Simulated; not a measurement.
**Magnetic state of FeAgO2 from several starts**

A self-consistent run ends on one state, which hangs on the start. Several orders of FeAgO2 are therefore started and their energies compared.

Program: an electronic-structure code. Level of theory: PBE with U = 4.5 eV on Fe d; plane-wave spin-polarised DFT, collinear, default PAW files, self-consistent single point. Results are calculated unless marked as measured.

## Step 1: The structure

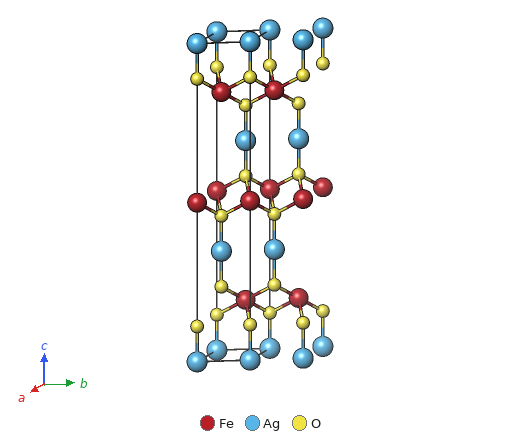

The cell as given, slightly off an axis (iron red, silver blue, oxygen yellow). 1×2×1 cells are drawn. This picture shows the conventional cell, with its axes. Some periodic images of atoms are drawn too.

## Step 2: Run 1 (ferro +)

A self-consistent run from these starting moments shows which magnetic state they lead to.

All moments start parallel, the simplest order.

Input file input.yaml:

```yaml
crystal:
  lattice:
    - [1.51955, 0.8773126015, 6.1966666667]
    - [-1.51955, 0.8773126015, 6.1966666667]
    - [0.0, -1.7546252031, 6.1966666667]
  atoms:
    - { symbol: Fe, position: [0.5, 0.5, 0.5], spin: 4.0 }
    - { symbol: Ag, position: [0.0, 0.0, 0.0] }
    - { symbol: O, position: [0.1112, 0.1112, 0.1112] }
    - { symbol: O, position: [0.8888, 0.8888, 0.8888] }
magnetization:
  spin_polarized: true
kpoints:
  mp_grid: { grid: [10, 10, 10] }
hamiltonian:
  xc: pbe
  hubbard: { sites: [{ species: Fe, l: d, u_eff: 4.5 }] }
scf:
  occupations: { method: fermi_dirac, width: 0.1 }
checkpoint:
  write: ground.run
  compress: false
  write_wavefunctions: false
  write_every: 100000
```

Launch:

```
dft run input.yaml --threads 2 --pin off --max-ram 5120MiB --backend cpu --events-out ev --progress --plain --runs-dir out
```

Numbers of over 12 decimals in the logs are rounded to 6 here.

Log:

```text
basis.fft_grid_basis auto: the FFT boxes are laid along the combinations [[1, 0, -1], [0, 1, -1], [0, 0, 1]] of the cell's own vectors, 3.039, 3.039 and 6.440 Å long. The dense box has 24×24×45 points. Along the cell's own vectors, as sized, it would have 45×45×45, 3.52 times as many. Of the 12 symmetry operations that the crystal satisfies within crystal.symmetry.tolerance (time reversal apart; of a slab, those that [...]
Fe: projections on atomic orbitals take those of the free atom [Ne] 3s2 3p6 3d6 4s2, of charge +0.00 (hamiltonian.pseudopotentials.projection_atoms); the dataset's partial waves leave at most 1.1e-6 of an orbital's norm unspanned inside its sphere
Ag: projections on atomic orbitals take those of the free atom [Ar 3d10] 4s2 4p6 4d10 5s1, of charge +0.00 (hamiltonian.pseudopotentials.projection_atoms); the dataset's partial waves leave at most 1.2e-5 of an orbital's norm unspanned inside its sphere
O: projections on atomic orbitals take those of the free atom [He] 2s2 2p4, of charge +0.00 (hamiltonian.pseudopotentials.projection_atoms); the dataset's partial waves leave at most 1.9e-8 of an orbital's norm unspanned inside its sphere
Engine: dft, aarch64-unknown-linux-gnu
Pseudopotentials: kind: paw
Pseudopotential: Fe, paw, valence charge 16, recommended cutoff 420 eV (normal), Fe.paw
Pseudopotential: Ag, paw, valence charge 19, recommended cutoff 420 eV (normal), Ag.paw
Pseudopotential: O, paw, valence charge 6, recommended cutoff 420 eV (normal), O.paw
Functional definition: PBE
  parameter kappa = 0.804
  parameter beta = 0.066725
  exchange = pbe_x(kappa = kappa, mu = beta*pi^2/3)
  correlation = pbe_c(beta = beta)
Crystal: 4 atoms, lattice volume = 49.565 Å³
Basis set: ecut = 420 eV, 951 PW (Γ), FFT grids on a1−a3, a2−a3, a3
Bands: 31, of which v1, the nominal top of the filled ones, is band 24 counted from 1 (23 counted from 0)
Symmetry: 12 space group operations
Space group: R-3m (ITA 166), of the structure as read, at distance tolerance 3.7e-5 Å
Magnetic group: BNS 166.97 (UNI 1327), of the structure as read, at distance tolerance 3.7e-5 Å
k-points: 116 of 1000
Non-local potential: Fe, projectors of the file, l = 0: 3, l = 1: 2, l = 2: 3, l = 3: 1
Non-local potential: Ag, projectors of the file, l = 0: 3, l = 1: 2, l = 2: 2, l = 3: 1
Non-local potential: O, projectors of the file, l = 0: 2, l = 1: 2, l = 2: 1
PAW form: soft (Blöchl's): semilocal exchange-correlation on the pseudo side does not see the compensation charge
PAW one-centre angular grid: Fe, 590 points (default); XC on 64 Gauss nodes
PAW one-centre angular grid: Ag, 590 points (default); XC on 64 Gauss nodes
PAW one-centre angular grid: O, 110 points (default); XC on 64 Gauss nodes
Initial density: superposition of atomic densities (chi_scale 0.1, normalization cell, long waves kept (reshape's long-wave potential 0.59 eV rms))
Starting moments: Σ|m| = 4 μB on 1 of 4 sites
Initial wavefunctions: pseudopotential atomic-orbital guess
Functional: x = pbe(κ = 0.804, μ = 0.219515), c = pbe(β = 0.066725)
SCF iter   1: F=—  HF=-13202.144880 eV  |F-HF|=—  |Δ(HF+E_count)|=         —  Δρ=5.33e-2 (↑4.97e-2 ↓5.33e-2)  dr2=2.29e0  dr2_m=8.05e-1  M=4.921 μB ∫|m|=4.921 μB  β_m=1.00  ethr=3.10e-3  ⟨swp⟩=5.2  Hψ=24876  notcnv=0
preconditioner: auto → Kerker (q_TF=auto, 2.704 Å⁻¹)  [metal: Δε(μ)=0.052 eV  Ē_g=12.290 eV  σ=0.100 eV  W_gap=0.13  n_scr=16 (ndim 8)  ℏωp=29.4 eV  f_vac=0.000  D(μ)=0.66/eV (n_scr^D=2)]
spin=Collinear: Kerker preconditioning applied to the charge; magnetization (m = ρ↑ − ρ↓) channel mixes plain (no charge-response kernel on spin).
SCF iter   2: F=—  HF=-13202.029565 eV  |F-HF|=—  |Δ(HF+E_count)|=   1.15e-1  Δρ=2.20e-2 (↑1.87e-2 ↓2.20e-2)  dr2=1.46e0  dr2_m=2.16e-2  M=4.996 μB ∫|m|=4.996 μB  β_m=1.00  ethr=3.10e-3  ⟨swp⟩=2.0  Hψ=10323  notcnv=0  defer=118
preconditioner: auto → none  [insulator: Δε(μ)=0.505 eV  Ē_g=12.395 eV  σ=0.100 eV  W_gap=0.79  n_scr=16 (ndim 8)  ℏωp=29.4 eV  f_vac=0.001  D(μ)=0.04/eV (n_scr^D=0)  ε∞_Penn≈6.6]
SCF iter   3: F=—  HF=-13202.112649 eV  |F-HF|=—  |Δ(HF+E_count)|=   8.31e-2  Δρ=2.96e-2 (↑1.14e-2 ↓2.96e-2)  dr2=6.05e-1  dr2_m=6.41e-2  M=4.940 μB ∫|m|=4.940 μB  β_m=0.30  ethr=3.10e-3  ⟨swp⟩=3.2  Hψ=13604  notcnv=0  defer=129
SCF iter   4: F=—  HF=-13202.227085 eV  |F-HF|=—  |Δ(HF+E_count)|=   1.14e-1  Δρ=6.16e-3 (↑6.09e-3 ↓6.16e-3)  dr2=7.41e-2  dr2_m=1.51e-3  M=4.998 μB ∫|m|=4.999 μB  β_m=1.00  ethr=1.29e-3  ⟨swp⟩=2.6  Hψ=12692  notcnv=0  defer=179
SCF iter   5: F=—  HF=-13202.318045 eV  |F-HF|=—  |Δ(HF+E_count)|=   9.10e-2  Δρ=2.63e-3 (↑2.63e-3 ↓2.41e-3)  dr2=4.74e-3  dr2_m=9.09e-4  M=4.998 μB ∫|m|=4.998 μB  β_m=0.30  ethr=1.58e-4  ⟨swp⟩=2.5  Hψ=13859  notcnv=0  defer=129
SCF iter   6: F=—  HF=-13202.366058 eV  |F-HF|=—  |Δ(HF+E_count)|=   4.80e-2  Δρ=1.62e-3 (↑7.35e-4 ↓1.62e-3)  dr2=7.43e-4  dr2_m=4.04e-4  M=4.998 μB ∫|m|=4.999 μB  β_m=0.30  ethr=1.01e-5  ⟨swp⟩=2.1  Hψ=13121  notcnv=0  defer=115
SCF iter   7: F=—  HF=-13202.389832 eV  |F-HF|=—  |Δ(HF+E_count)|=   2.38e-2  Δρ=9.92e-4 (↑6.76e-4 ↓9.92e-4)  dr2=9.96e-5  dr2_m=2.59e-4  M=4.999 μB ∫|m|=4.999 μB  β_m=0.30  ethr=1.58e-6  ⟨swp⟩=2.0  Hψ=12393  notcnv=0  defer=115
Mixer restart at iter 7: flushing history
spin-set hold released at iteration 7 (site moments contracting): the magnetisation degrees of freedom join the quasi-Newton model from the next iteration; the mixer history was flushed
SCF iter   8: F=—  HF=-13202.401842 eV  |F-HF|=—  |Δ(HF+E_count)|=   1.20e-2  Δρ=7.71e-4 (↑5.84e-4 ↓7.71e-4)  dr2=4.76e-5  dr2_m=1.75e-4  M=4.999 μB ∫|m|=4.999 μB  β_m=0.65  ethr=2.12e-7  ⟨swp⟩=2.0  Hψ=12561  notcnv=0  defer=115
SCF iter   9: F=—  HF=-13202.414878 eV  |F-HF|=—  |Δ(HF+E_count)|=   1.30e-2  Δρ=1.18e-3 (↑3.72e-4 ↓1.18e-3)  dr2=1.17e-3  dr2_m=1.03e-4  M=4.999 μB ∫|m|=5.000 μB  β_m=0.52  ethr=1.01e-7  ⟨swp⟩=3.0  Hψ=15402  notcnv=0  defer=115
SCF iter  10: F=—  HF=-13202.414676 eV  |F-HF|=—  |Δ(HF+E_count)|=   2.02e-4  Δρ=2.50e-4 (↑2.04e-4 ↓2.50e-4)  dr2=1.47e-5  dr2_m=1.67e-5  M=4.999 μB ∫|m|=5.000 μB  β_m=0.68  ethr=1.01e-7  ⟨swp⟩=2.1  Hψ=12670  notcnv=0  defer=115
SCF iter  11: F=—  HF=-13202.414734 eV  |F-HF|=—  |Δ(HF+E_count)|=   5.79e-5  Δρ=2.71e-4 (↑9.06e-5 ↓2.71e-4)  dr2=3.86e-5  dr2_m=8.13e-6  M=4.999 μB ∫|m|=5.000 μB  β_m=0.72  ethr=3.13e-8  ⟨swp⟩=2.0  Hψ=12563  notcnv=0  defer=115
SCF iter  12: F=—  HF=-13202.414741 eV  |F-HF|=—  |Δ(HF+E_count)|=   7.16e-6  Δρ=1.15e-4 (↑1.15e-4 ↓1.12e-4)  dr2=2.52e-5  dr2_m=7.36e-7  M=4.999 μB ∫|m|=5.000 μB  β_m=0.56  ethr=3.13e-8  ⟨swp⟩=2.0  Hψ=12549  notcnv=0  defer=115
SCF iter  13: F=—  HF=-13202.414736 eV  |F-HF|=—  |Δ(HF+E_count)|=   5.30e-6  Δρ=4.31e-5 (↑2.34e-5 ↓4.31e-5)  dr2=1.39e-6  dr2_m=2.32e-7  M=4.999 μB ∫|m|=5.000 μB  β_m=0.48  ethr=3.13e-8  ⟨swp⟩=2.0  Hψ=11655  notcnv=0  defer=115
iter 14 did not close the SCF: its close was put off for a magnetic moment that had not settled (scf_convergence_deferred on its scf_iter line)
SCF iter  14: F=-13202.414735 eV  HF=-13202.414735 eV  |F-HF|=3.61e-8  |Δ(HF+E_count)|=   2.85e-7  Δρ=1.94e-5 (↑9.73e-6 ↓1.94e-5)  dr2=8.33e-8  dr2_m=9.28e-8  M=4.999 μB ∫|m|=5.000 μB  β_m=0.69  ethr=2.13e-10  ⟨swp⟩=1.5  Hψ=17572  notcnv=0
SCF iter  15: F=-13202.414735 eV  HF=-13202.414735 eV  |F-HF|=2.05e-9  |Δ(HF+E_count)|=   1.72e-8  Δρ=1.27e-6 (↑1.12e-6 ↓1.27e-6)  dr2=2.27e-9  dr2_m=1.18e-10  M=4.999 μB ∫|m|=5.000 μB  ethr=1.77e-10  ⟨swp⟩=1.0  Hψ=17701  notcnv=0
SCF 1 converged in 15 iterations: F = -13202.414735 eV  dr2 = 2.27e-9
  greatest PAW one-centre occupation: 1.002 electrons in one spin orbital (limit 2), on the Fe atom at site 0 (counted from 0), in its partial waves of l = 1
SCF converged after 15 iterations
Magnetization: 4.9993 μB (25.9997 up, 21.0003 down)
Absolute magnetization: 4.9998 μB (∫|ρ↑−ρ↓|, with the PAW one-centre terms)
Spin contamination: 0.0046 ħ² per cell (⟨S²⟩ above its minimum at these occupations)
Per-site moments (μB) at R_I (Å): [(3.950497, 0.839509), (0.038862, 0.852723), (0.285650, 0.839509), (0.285650, 0.839509)]
Free energy (F): -13202.414735 eV
Harris-Foulkes:  -13202.414735 eV  (|F-HF|=2.05e-9)
Internal energy: -13202.414190 eV  (E = F + TS)
E sigma→0 (E₀):  -13202.414463 eV
Entropy (-TS):   -0.000546 eV (-0.136 meV/atom)
Fermi energy:    12.322176 eV
--- Per-component energies (eV) ---
  E_band       = -650.906113
  E_kinetic    = 1210.910077
  E_local      = -5782.065630  (includes V_loc(G=0)·N_el)
  E_nonlocal   = 403.144209
  E_hartree    = 2438.065375
  E_xc         = -445.925680
  E_vxc        = -569.099009  (∫ρ·V_xc dr)
  E_hubbard    = 1.440189  (on-site DFT+U / exact-exchange correction)
  E_vhub       = -10.159079  (the Hubbard potential's part of the band-sum identity)
  E_paw        = -5584.735533  (= ΣΔE_a)
  E_vpaw       = -779.773115  (= ΣTr[D̂ρ^β])
  E_aug_tail   = 0.005674  (compensation charges beyond the density's cutoff)
  E_ewald      = -5443.252870
  E_smearing   = -0.000546  (= −TS)
  E_closure    = -0.000000  (closes the sum)
  Σ components = -13202.414735   (vs F -13202.414735, Δ=0.00e0)
Occupation matrices written to <dir>
```

Wall time 13 s (2 threads of Arm Neoverse V2, shared host); peak memory 0.58 GiB.

Site moment by atom:

| atom | site moment (μB) |
| --- | --- |
| Fe1 | 3.95 |
| Ag2 | 0.04 |
| O3 | 0.29 |
| O4 | 0.29 |

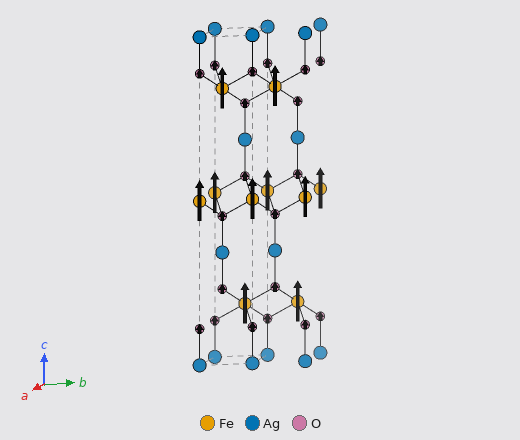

Site moment as arrows, the longest 3.95 μB. Up and down stand for the sign. Arrows give size and sign along the axis of quantisation, drawn up and down the page. Each arrow also spans its atom, so small moments look longer than they are. 1×2×1 conventional cells are drawn. Some periodic images of atoms are drawn too.

The run ends ferromagnetic, with moments up to 3.95 μB.

## Step 3: Run 2 (antiferro q=(0,1/2,1/2) +−)

Wavevectors q are in fractions of the reciprocal vectors of the first cell as typed.

Now an order with opposed moments, at the same cutoff and smearing.

To compare like with like, the orbital state of the lowest run so far is carried over.

This order needs a doubled cell of 8 atoms.

Input file input.yaml:

```yaml
crystal:
  lattice:
    - [1.51955, 0.8773126015, 6.1966666667]
    - [-3.0391, 1.754625203, 12.3933333334]
    - [-1.51955, -0.8773126016, 12.3933333334]
  atoms:
    - { symbol: Fe, position: [0.5, 0.0, 0.5], spin: 4.0 }
    - { symbol: Fe, position: [0.5, 0.5, 0.5], spin: -4.0 }
    - { symbol: Ag, position: [0.0, 0.0, 0.0] }
    - { symbol: Ag, position: [0.0, 0.5, 0.0] }
    - { symbol: O, position: [0.1112, 0.0, 0.1112] }
    - { symbol: O, position: [0.1112, 0.5, 0.1112] }
    - { symbol: O, position: [0.8888, 0.0, 0.8888] }
    - { symbol: O, position: [0.8888, 0.5, 0.8888] }
magnetization:
  spin_polarized: true
kpoints:
  mp_grid: { grid: [10, 5, 10] }
hamiltonian:
  xc: pbe
  hubbard:
    occupation_matrices:
      a0_more:
        matrix:
          - [0.9974, 0.0, 0.0, 0.0, 0.0]
          - [0.0, 0.9956, 0.0, 0.0, -0.0021]
          - [0.0, 0.0, 0.9956, -0.0021, 0.0]
          - [0.0, 0.0, -0.0021, 0.996, 0.0]
          - [0.0, -0.0021, 0.0, 0.0, 0.996]
      a0_less:
        matrix:
          - [0.0603, 0.0, 0.0, 0.0, 0.0]
          - [0.0, 0.2113, 0.0, 0.0, 0.1071]
          - [0.0, 0.0, 0.2113, 0.1071, 0.0]
          - [0.0, 0.0, 0.1071, 0.1659, 0.0]
          - [0.0, 0.1071, 0.0, 0.0, 0.1659]
    sites:
      - { site: 0, l: d, u_eff: 4.5, starting_ns: [{ spin: up, occupation_matrix: a0_more }, { spin: down, occupation_matrix: a0_less }] }
      - { site: 1, l: d, u_eff: 4.5, starting_ns: [{ spin: up, occupation_matrix: a0_less }, { spin: down, occupation_matrix: a0_more }] }
scf:
  occupations: { method: fermi_dirac, width: 0.1 }
  lower_state_search: "off"
checkpoint:
  write: ground.run
  compress: false
  write_wavefunctions: false
  write_every: 100000
```

Log:

```text
[...]
Crystal: 8 atoms, lattice volume = 99.131 Å³
Basis set: ecut = 420 eV, 1925 PW (Γ), FFT grids on a1, a2−a3, −2a1+a3
Bands: 62, of which v1, the nominal top of the filled ones, is band 47 counted from 1 (46 counted from 0)
Symmetry: 4 space group operations
[...]
k-points: 156 of 500
[...]
Starting moments: Σ|m| = 8 μB on 2 of 8 sites
Starting magnetic order: antiferromagnet; a translation exchanges its spin sublattices: spin-degenerate at every k-point
[...]
SCF iter   1: F=—  HF=-26404.746036 eV  |F-HF|=—  |Δ(HF+E_count)|=         —  Δρ=4.78e-2 (↑4.78e-2 ↓4.78e-2)  dr2=4.69e0  dr2_m=1.20e0  M=0.000 μB ∫|m|=8.798 μB  β_m=1.00  ethr=3.10e-3  ⟨swp⟩=5.1  Hψ=31561  notcnv=0  defer=86
[...]
spin=Collinear: Resta preconditioning applied to the charge; magnetization (m = ρ↑ − ρ↓) channel mixes plain (no charge-response kernel on spin).
SCF iter   2: F=—  HF=-26404.220471 eV  |F-HF|=—  |Δ(HF+E_count)|=   5.26e-1  Δρ=1.93e-2 (↑1.93e-2 ↓1.93e-2)  dr2=2.18e0  dr2_m=5.03e-2  M=0.000 μB ∫|m|=9.053 μB  β_m=1.00  ethr=3.10e-3  ⟨swp⟩=2.0  Hψ=12866  notcnv=0  defer=547
[...]
SCF iter  14: F=-26404.886882 eV  HF=-26404.886882 eV  |F-HF|=9.67e-9  |Δ(HF+E_count)|=   7.52e-8  Δρ=2.66e-6 (↑2.66e-6 ↓2.66e-6)  dr2=1.92e-8  dr2_m=1.84e-9  M=0.000 μB ∫|m|=9.019 μB  ethr=1.06e-10  ⟨swp⟩=1.4  Hψ=24315  notcnv=0
SCF 1 converged in 14 iterations: F = -26404.886882 eV  dr2 = 1.92e-8
[...]
SCF converged after 14 iterations
Magnetization: 0.0000 μB (47.0000 up, 47.0000 down)
Absolute magnetization: 9.0346 μB (∫|ρ↑−ρ↓|, with the PAW one-centre terms)
[...]
Per-site moments (μB) at R_I (Å): [(3.926577, 0.839509), (-3.926577, 0.839509), (-0.00226926, 0.852723), (0.00226926, 0.852723), (-0.086408, 0.839509), (0.086408, 0.839509), (-0.086408, 0.839509), (0.086408, 0.839509)]
Free energy (F): -26404.886882 eV
[...]
Internal energy: -26404.886290 eV  (E = F + TS)
E sigma→0 (E₀):  -26404.886586 eV
Entropy (-TS):   -0.000592 eV (-0.074 meV/atom)
Fermi energy:    12.376800 eV
[...]
--- Specified on-site occupations, and those of the state reported ---
  electrons in the specified blocks: 11.5906 specified, 11.6063 found
  site 0 (l=d) ↓: largest change of an orbital's occupation 0.0138; electrons 0.8147 specified, 0.8279 found; spectral distance 0.0157
  site 1 (l=d) ↑: largest change of an orbital's occupation 0.0138; electrons 0.8147 specified, 0.8279 found; spectral distance 0.0157
[...]
Occupation matrices written to <dir>
```

Elapsed: 37 s, on 2 threads; peak memory 1.5 GiB; 72 s of CPU time.

Site moment by atom:

| atom | site moment (μB) |
| --- | --- |
| Fe1 | 3.93 |
| Fe2 | -3.93 |
| Ag3 | 0.00 |
| Ag4 | 0.00 |
| O5 | -0.09 |
| O6 | 0.09 |
| O7 | -0.09 |
| O8 | 0.09 |

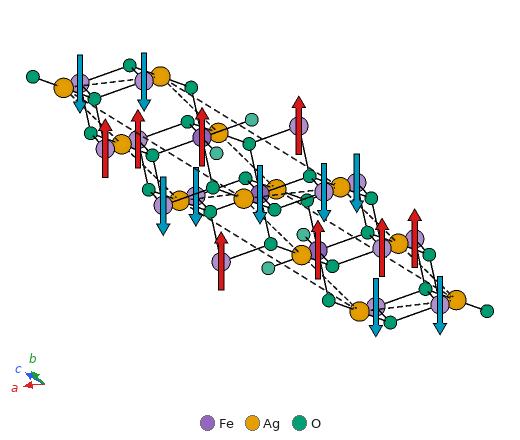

Site moment as arrows, the longest 3.93 μB. Up and down stand for the sign. Arrows give size and sign along the axis of quantisation, drawn up and down the page. The two directions have two colours. Some periodic images of atoms are drawn too.

The run ends antiferromagnetic, with moments up to 3.93 μB, 7.18 meV an atom below the first run in free energy.

## Step 4: Run 3 (antiferro q=(0,0,1/2) +−)

A self-consistent run from these starting moments shows which magnetic state they lead to.

To compare like with like, the orbital state of the lowest run so far is carried over.

The cell is doubled to 8 atoms to hold this order.

This run holds the same structure in another cell (b 12.881 → 6.440 Å, c 12.517 → 12.881 Å, α 13.6 → 27.3°, β 23.9 → 27.3°).

Input file input.yaml:

```yaml
crystal:
  lattice:
    - [1.51955, 0.8773126015, 6.1966666667]
    - [-1.51955, 0.8773126015, 6.1966666667]
    - [0.0, -3.5092504062, 12.3933333334]
  atoms:
    - { symbol: Fe, position: [0.5, 0.5, 0.25], spin: 4.0 }
    - { symbol: Fe, position: [0.5, 0.5, 0.75], spin: -4.0 }
    - { symbol: Ag, position: [0.0, 0.0, 0.0] }
    - { symbol: Ag, position: [0.0, 0.0, 0.5] }
    - { symbol: O, position: [0.1112, 0.1112, 0.0556] }
    - { symbol: O, position: [0.1112, 0.1112, 0.5556] }
    - { symbol: O, position: [0.8888, 0.8888, 0.4444] }
    - { symbol: O, position: [0.8888, 0.8888, 0.9444] }
magnetization:
  spin_polarized: true
kpoints:
  mp_grid: { grid: [10, 10, 5] }
hamiltonian:
  xc: pbe
  hubbard:
    occupation_matrices:
      a0_more:
        matrix:
          - [0.9971, -0.0004, -0.0002, 0.0, -0.0001]
          - [-0.0004, 0.9939, 0.0005, 0.0, -0.0027]
          - [-0.0002, 0.0005, 0.9933, -0.0027, 0.0]
          - [0.0, 0.0, -0.0027, 0.9955, -0.0001]
          - [-0.0001, -0.0027, 0.0, -0.0001, 0.9954]
      a0_less:
        matrix:
          - [0.0666, 0.0028, 0.0016, -0.0015, -0.0025]
          - [0.0028, 0.2102, -0.0076, -0.0001, 0.1027]
          - [0.0016, -0.0076, 0.219, 0.1028, -0.0001]
          - [-0.0015, -0.0001, 0.1028, 0.1677, -0.0028]
          - [-0.0025, 0.1027, -0.0001, -0.0028, 0.1645]
    sites:
      - { site: 0, l: d, u_eff: 4.5, starting_ns: [{ spin: up, occupation_matrix: a0_more }, { spin: down, occupation_matrix: a0_less }] }
      - { site: 1, l: d, u_eff: 4.5, starting_ns: [{ spin: up, occupation_matrix: a0_less }, { spin: down, occupation_matrix: a0_more }] }
scf:
  occupations: { method: fermi_dirac, width: 0.1 }
  lower_state_search: "off"
checkpoint:
  write: ground.run
  compress: false
  write_wavefunctions: false
  write_every: 100000
```

Log:

```text
Warning: crystal.symmetry: narrowed to the stabiliser of the occupation matrices — unitary ops 4 → 2, anti-unitary 4 → 2; lowered by the specified shells (site 0, l: d), (site 1, l: d); largest admitted image defect 4.4e-16, smallest excluded 1.5e-2 — at a splitting's scale: the group the occupation matrices' own texture admits
[...]
Crystal: 8 atoms, lattice volume = 99.131 Å³
[...]
Free energy (F): -26404.883072 eV
[...]
Internal energy: -26404.882572 eV  (E = F + TS)
E sigma→0 (E₀):  -26404.882822 eV
Entropy (-TS):   -0.000500 eV (-0.062 meV/atom)
Fermi energy:    12.344864 eV
[...]
--- Specified on-site occupations, and those of the state reported ---
  electrons in the specified blocks: 11.6064 specified, 11.6056 found
[...]
Occupation matrices written to <dir>
[key lines of the parts left out:]
SCF converged after 14 iterations
Magnetization: 0.0000 μB (47.0000 up, 47.0000 down)
```

Run time: 56 s. Hardware: 2 threads; peak memory 2.1 GiB.

Site moment by atom:

| atom | site moment (μB) |
| --- | --- |
| Fe1 | 3.93 |
| Fe2 | -3.93 |
| Ag3 | 0.00 |
| Ag4 | 0.00 |
| O5 | 0.09 |
| O6 | -0.09 |
| O7 | 0.09 |
| O8 | -0.09 |

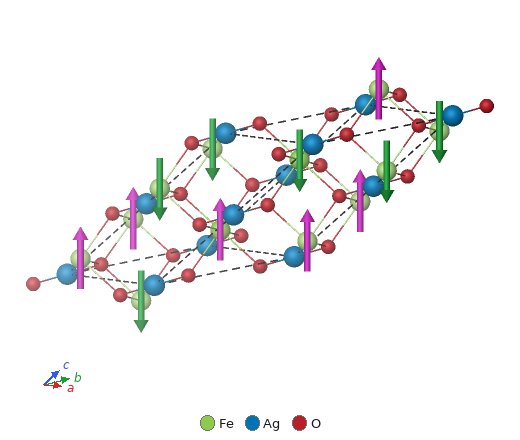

Site moment as arrows, the longest 3.93 μB. Up and down stand for the sign. Arrows give size and sign along the axis of quantisation, drawn up and down the page. The two directions have two colours. Some periodic images of atoms are drawn too.

The run ends antiferromagnetic, with moments up to 3.93 μB, 6.70 meV an atom below the first run in free energy.

(Continued in part 2 of 2.)

[Logs and program files are shortened in this print: banners, set-up blocks, solver, clock and traceback lines can be left out without a mark of their own.]

[Logs are printed without paths, hosts, clocks, repeated set-up lines and the standing remarks that a program may print on its own settings, such as how far it seeks lower states.]

[Hosts, paths, dates, database ids (printed as entryN), source tags and the programs' standing remarks are cut or masked in the printed files.]

[Where a cell is said to come from a database of computed structures, the database is the Materials Project.]
